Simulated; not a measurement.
# AlHO₂+ (doublet): one geometry, many settings

What do other methods and options give for AlHO₂+ (doublet) at this geometry, and how long do they take?

The runs use an electronic-structure code, Gaussian basis; the settings change from run to run.

13 further runs of the same task are left out: 4 that didn't finish, 9 set aside as unsound or not needed.

### 1 The geometry

The geometry is a PBE0/def2-TZVP stationary point (not a proven minimum) of the parent state, kept for this charge and spin.

4 atoms, charge 1, spin multiplicity 2.

Atoms are counted from 1 here; the program's logs count them from 0.

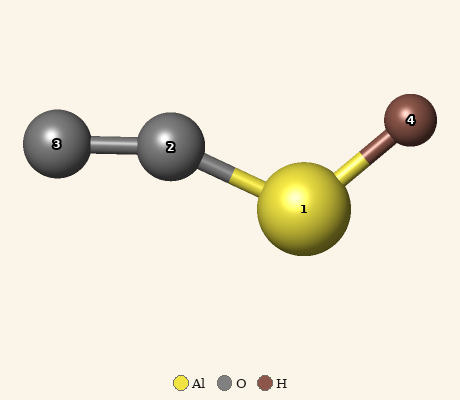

The structure; aluminium yellow, oxygen grey, hydrogen brown; atoms are numbered from 1 in the order of the file.

### 2 CCSD on ROHF/cc-pVDZ

Input file in.yaml:

```yaml
crystal:
  periodic: [false, false, false]
  atoms:
    - {symbol: Al, position_ang: [0.000000, 0.143052, 1.192526]}
    - {symbol: O, position_ang: [0.000000, -0.213386, -0.441523]}
    - {symbol: O, position_ang: [0.000000, 0.042530, -1.704961]}
    - {symbol: H, position_ang: [0.000000, -1.117308, 2.149210]}
basis:
  gaussian: {orbitals: cc-pVDZ}
total_charge: 1
magnetization: {spin_polarized: false, initial_magnetization: 1}
correlation: {method: ccsd, electrons: outside_noble_gas}
```

Run with:

```sh
dft run in.yaml --threads 1 --pin off --events-out ev --progress --plain --max-ram 2393MiB
```

What it wrote (excerpt; [...] marks lines left out):

```text
Functional definition: HF
  name "HF"
  cite "Fock, Z. Phys. 61, 126 (1930) doi:10.1007/BF01340294"
  parent pbe
[...]
484 factors; integrals over basis functions are off by at most 1.1e-3 eV
[...]
mean field -10661.28766213 eV, -391.7950951028 hartree, gradient 2.3e-6 eV, S^2 0.750000; 8 other end points of the search recorded, 0 dependent functions left out
[...]
determinant -10661.28766213 eV, -391.7950951028 hartree, with singles and doubles -10672.46731054 eV, -392.2059396041 hartree
determinant -10661.17215600 eV, -391.7908503310 hartree, with singles and doubles -10672.22524343 eV, -392.1970438021 hartree
determinant -10661.28766213 eV, -391.7950951028 hartree, with singles and doubles -10672.48755026 eV, -392.2066834001 hartree
determinant -10661.17215600 eV, -391.7908503310 hartree, with singles and doubles -10672.23535404 eV, -392.1974153599 hartree
7 core orbitals not correlated: weight in the atoms' cores, before any rotation towards them, 1.000 or more for the frozen orbitals, at most 0.000 for the correlated occupied ones
reference -10661.28766213 eV, -391.7950951028 hartree; 8, 7 occupied and 36, 37 virtual orbitals, 484 factors
second order -10.39612824 eV of doubles, -0.09594571 eV of singles
cycle   1  -11.19988849 eV  change   -3.6e-7 eV  update   2.5e-6
Total energy: -10672.48755061 eV, -392.2066834132 hartree
```

Run time: 7 s. Hardware: 1 thread of Arm Neoverse V2, shared host.

From the report: correlation -11.1999 eV; T1 0.053; largest double amplitude 0.08.

### 3 BCCD on ROHF/cc-pVDZ

Changes to in.yaml since step 2:

```diff
@@ -11,2 +11,4 @@
 magnetization: {spin_polarized: false, initial_magnetization: 1}
-correlation: {method: ccsd, electrons: outside_noble_gas}
+correlation: {method: bccd, electrons: outside_noble_gas}
+scf: {lower_state_search: light}
+output: {forces: true}
```

The command is unchanged.

What it wrote (excerpt; [...] marks lines left out):

```text
Functional definition: HF
  name "HF"
  cite "Fock, Z. Phys. 61, 126 (1930) doi:10.1007/BF01340294"
  parent pbe
[...]
484 factors; integrals over basis functions are off by at most 1.1e-3 eV
[...]
mean field -10661.28766213 eV, -391.7950951028 hartree, gradient 2.3e-6 eV, S^2 0.750000; 8 other end points of the search recorded, 0 dependent functions left out
[...]
determinant -10661.28766213 eV, -391.7950951028 hartree, with singles and doubles -10672.46731054 eV, -392.2059396041 hartree
determinant -10661.17215600 eV, -391.7908503310 hartree, with singles and doubles -10672.22524343 eV, -392.1970438021 hartree
determinant -10661.28766213 eV, -391.7950951028 hartree, with singles and doubles -10672.48755026 eV, -392.2066834001 hartree
determinant -10661.17215600 eV, -391.7908503310 hartree, with singles and doubles -10672.23535404 eV, -392.1974153599 hartree
7 core orbitals not correlated: weight in the atoms' cores, before any rotation towards them, 1.000 or more for the frozen orbitals, at most 0.000 for the correlated occupied ones
reference -10661.28766213 eV, -391.7950951028 hartree; 8, 7 occupied and 36, 37 virtual orbitals, 484 factors
second order -10.39612824 eV of doubles, -0.09594571 eV of singles
cycle   1  -11.06755531 eV  change    1.3e-1 eV  update   4.3e-2
[...]
cycle  29  -11.11883490 eV  change   -2.0e-8 eV  update   3.7e-8
[...]
Total energy: -10672.40649703 eV, -392.2037047489 hartree
Atom 0 at     0.000000     0.143052     1.192526 Å, force     0.000000    -0.605476     1.187167 eV/Å
Atom 1 at     0.000000    -0.213386    -0.441523 Å, force    -0.000000    -0.225165    -1.147635 eV/Å
Atom 2 at     0.000000     0.042530    -1.704961 Å, force     0.000000     0.279916    -0.323440 eV/Å
Atom 3 at     0.000000    -1.117308     2.149210 Å, force     0.000000     0.550725     0.283909 eV/Å
Dipole moment:     0.000000     0.465440     1.287408 e Å
```

Wall time 17 s (1 thread of Arm Neoverse V2, shared host).

From the report: correlation -11.1188 eV; largest double amplitude 0.07.

### 4 CCSD(T)/cc-pVDZ

Changes to in.yaml since step 3:

```diff
@@ -11,4 +11,4 @@
 magnetization: {spin_polarized: false, initial_magnetization: 1}
-correlation: {method: bccd, electrons: outside_noble_gas}
-scf: {lower_state_search: light}
+hamiltonian: {xc: {name: r2SCAN}, pseudopotentials: {relativity: none}}
+correlation: {method: ccsd_t, electrons: all, diis_vectors: 4}
 output: {forces: true}
```

The command is unchanged.

What it wrote (excerpt; [...] marks lines left out):

```text
Functional definition: r2SCAN
  name "r2SCAN"
  cite "Furness, Kaplan, Ning, Perdew & Sun, J. Phys. Chem. Lett. 11, 8208 (2020) doi:10.1021/acs.jpclett.0c02405"
  cite "Furness, Kaplan, Ning, Perdew & Sun, J. Phys. Chem. Lett. 11, 9248 (2020) doi:10.1021/acs.jpclett.0c03077"
  parent r2scan
[...]
484 factors; integrals over basis functions are off by at most 1.1e-3 eV
[...]
mean field -10692.11193236 eV, -392.9278661405 hartree, gradient 9.6e-7 eV, S^2 0.750000; 5 other end points of the search recorded, 0 dependent functions left out
[...]
reference -10660.02225046 eV, -391.7485920818 hartree; 15, 14 occupied and 36, 37 virtual orbitals, 484 factors
second order -12.44334606 eV of doubles, -0.89612974 eV of singles
cycle   1  -11.49233367 eV  change     1.8e0 eV  update   2.6e-1
[...]
cycle  30  -12.59090239 eV  change   -8.2e-8 eV  update   1.2e-7
perturbative correction -0.50253523 eV, -0.0184678292 hartree
[...]
Total energy: -10673.11568808 eV, -392.2297670394 hartree
Atom 0 at     0.000000     0.143052     1.192526 Å, force     0.000000    -0.257998     1.924979 eV/Å
Atom 1 at     0.000000    -0.213386    -0.441523 Å, force     0.000000    -0.385896    -1.966990 eV/Å
Atom 2 at     0.000000     0.042530    -1.704961 Å, force     0.000000     0.205945    -0.168414 eV/Å
Atom 3 at     0.000000    -1.117308     2.149210 Å, force    -0.000000     0.437948     0.210425 eV/Å
Dipole moment:    -0.000000     0.414288     1.148697 e Å
```

It took 55 s on 1 thread of Arm Neoverse V2, shared host; peak memory 0.32 GiB.

From the report: correlation -13.0934 eV; T1 0.021; largest double amplitude 0.08. The orbitals are Kohn-Sham ones, so correlation energy and T1 don't compare with those on Hartree-Fock orbitals.

### 5 CISD/def2-mTZVP

Input file in.yaml:

```yaml
crystal:
  periodic: [false, false, false]
  atoms:
    - {symbol: Al, position_ang: [0.000000, 0.143052, 1.192526]}
    - {symbol: O, position_ang: [0.000000, -0.213386, -0.441523]}
    - {symbol: O, position_ang: [0.000000, 0.042530, -1.704961]}
    - {symbol: H, position_ang: [0.000000, -1.117308, 2.149210]}
basis:
  gaussian: {orbitals: def2-mTZVP}
total_charge: 1
magnetization: {spin_polarized: false, initial_magnetization: 1}
correlation: {active_space: {ras: {orbitals: [7, 1, 58], electrons: 15, max_holes: 2, max_particles: 2}, fixed_orbitals: true}}
```

Launched as before.

What it wrote (excerpt; [...] marks lines left out):

```text
Functional definition: HF
  name "HF"
  cite "Fock, Z. Phys. 61, 126 (1930) doi:10.1007/BF01340294"
  parent pbe
[...]
651 factors; integrals over basis functions are off by at most 1.0e-3 eV
[...]
mean field -10662.75389883 eV, -391.8489783077 hartree, gradient 3.1e-6 eV, S^2 0.750000; 7 other end points of the search recorded, 0 dependent functions left out
reference -10662.75389883 eV, -391.8489783077 hartree; 15, 14 occupied and 58, 59 virtual orbitals, 651 factors
state -10673.19504694 eV, -392.2326834235 hartree
Total energy: -10673.19504694 eV, -392.2326834235 hartree
```

Run time: 27 s. Hardware: 1 thread of Arm Neoverse V2, shared host; peak memory 0.29 GiB.

From the report: 226,214 determinants.

### 6 All runs side by side

```
                               level         correlated  functions  energy (eV)  time
                CCSD on ROHF/cc-pVDZ  outside noble gas         51  -10672.4876   7 s
                BCCD on ROHF/cc-pVDZ  outside noble gas         51  -10672.4065  17 s
CCSD(T)/cc-pVDZ (on r2SCAN orbitals)                all         51  -10673.1157  55 s
                     CISD/def2-mTZVP            valence         73  -10673.1950  27 s
```

### 7 Summary of results

```
quantity                                       value
    runs                                           4
quickest                   CCSD on ROHF/cc-pVDZ, 7 s
 slowest  CCSD(T)/cc-pVDZ (on r2SCAN orbitals), 55 s
```

**Reading.** Total energies in different bases, with other cores or another treatment of relativity can't be set against each other. CCSD(T)/cc-pVDZ (on r2SCAN orbitals) took 8 times as long as CCSD on ROHF/cc-pVDZ; the jobs differ in more than the method.
